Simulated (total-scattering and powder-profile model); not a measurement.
# A simulated diffractometer scan of Ba₂CuP₂O₈

Ba₂CuP₂O₈, monoclinic, space group C2/m (No. 12), a = 12.235 Å, b = 5.143 Å, c = 6.916 Å and β = 105.7° (computed by DFT). The scan is simulated, not measured: kinematic lines for Cu Kα₁ and Kα₂ radiation, an instrument's peak width, crystallites of 200 nm and a microstrain of 0.02 %, a background and counting noise; each point is the mean of three steps.

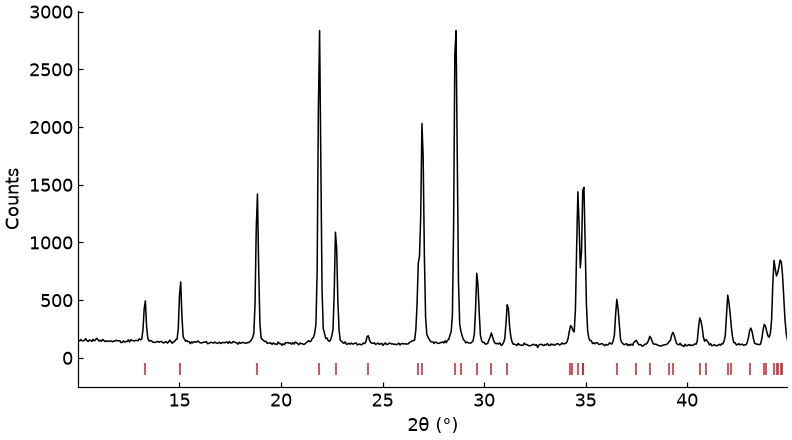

The ticks mark the lines that reach 0.4 % of the strongest. Of the 26 that reach 3 % of the strongest, 22 form maxima of their own and four merge with neighbours. The highest peak, at 28.59°, is (310) with d = 3.121 Å. Kα₂ sets a second peak of half the height beside each line, 0.12° higher for (222̄) at 44.6°, where a line is 0.14° wide, so that the two merge. Between the peaks the scan holds about 110 counts, which scatter by about 6 by chance, so lines under some 0.7 % of the highest peak are lost in noise.
